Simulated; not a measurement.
## InP (F-43m): optical mode 2 T2, moving along [001] against strain, fitted and tested on a withheld row

The database entry behind the starting cell differs from later determinations by our own check (0.1 to 0.3 % short, probably kX units), so it need not match the best structure at ambient conditions.

System: InP (F-43m), 1 P and 1 In in the cell. From the study “InP (F-43m): modes against uniaxial strain along [110]”.

Method: DFT r2SCAN, scalar-relativistic, plane waves, PAW; PAW set soft_1. Settings shared by all rows: cutoff 500 eV. With the field response the log warns that the k mesh is coarse for the force constants too, so the frequencies are to be taken as unconverged. These are harmonic frequencies at zero temperature: anharmonic shifts, linewidths and thermal expansion are left out. The PAW files were made for PBE; the program adapts parts of them to the functional of the run, but their partial waves stay those of PBE, an approximation that was not tested in this session. Only the zone centre was solved, so an instability at another wavevector cannot show here.

Without the LO-TO term; optical modes are counted from below at rest and tracked from member to member by their patterns, and modes that stay within 0.3 cm⁻¹ of each other stand once; labels, where given, are those at rest; the edges not held and the atoms are relaxed in each cell.

Results; the value marked ? is withheld:

| strain (%) | optical mode 2 T2, moving along [001] (cm⁻¹) |
| --- | --- |
| -4 | 306.77 |
| -3 | 303.97 |
| -2 | 301.21 |
| -1 | 298.52 |
| 0 | 295.94 |
| 1 | ? |
| 2 | 290.88 |
| 3 | 288.48 |
| 4 | 286.16 |

In doubt: the program warns that the response may not be converged on this k-mesh (in some of the runs), which bears on the force constants and all frequencies.

**Question.** Choose a law, fit it, and give the withheld optical mode 2 T2, moving along [001] (strain = 1 %).

**Law.** A mode that keeps its pattern shifts smoothly with strain, linearly at first; a cubic holds the slope and its change. In symbols, ω = c0 + c1 x + c2 x² + c3 x³, x in %, with optical mode 2 T2, moving along [001] in cm⁻¹.

**Fit.** Least squares on 8 rows gives c0 = 295.916, c1 = -2.5843, c2 = 0.0342 and c3 = 4.7337e-4.

| strain (%) | computed | fit | computed − fit |
| --- | --- | --- | --- |
| -4 | 306.77 | 306.770 | 0.000 |
| -3 | 303.97 | 303.964 | 0.006 |
| -2 | 301.21 | 301.218 | -0.008 |
| -1 | 298.52 | 298.534 | -0.014 |
| 0 | 295.94 | 295.916 | 0.024 |
| 2 | 290.88 | 290.888 | -0.008 |
| 3 | 288.48 | 288.484 | -0.004 |
| 4 | 286.16 | 286.156 | 0.004 |

At zero strain the mode shifts by -2.58 cm⁻¹, or -0.873 %, for each percent of strain.

**Prediction.** At strain = 1 % the law predicts 293.366 cm⁻¹. The computed value is 293.35 cm⁻¹, 0.016 below the prediction (under 0.1 % of it). The row lies between fitted rows, so this is an interpolation. The miss is 1.5 times the rms residual of the fit, 0.011.

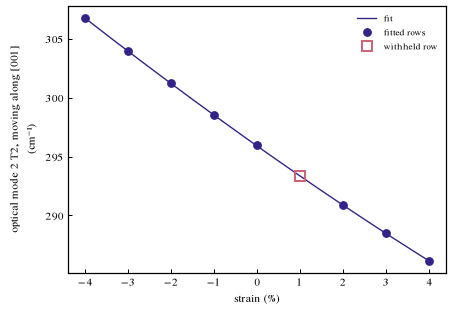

The rows, the fitted law and the withheld row.

Measured cost of this study's runs, whether or not they are used above (r2SCAN, InP, 2 atoms, cutoff 500 eV), all on 4 threads of Arm Neoverse N1, shared host:

| run | k-mesh | runs | wall time |
| --- | --- | --- | --- |
| cell relaxation | 8×8×8 | 1 | 11 s |
| cell relaxation | 12×12×12 | 9 | 13 to 94 s each |
| DFPT phonons | 12×12×12 | 9 | 3.5 to 8 min each |

[Hosts, paths, dates, database ids (printed as entryN), source tags and the programs' standing remarks are cut or masked in the printed files.]
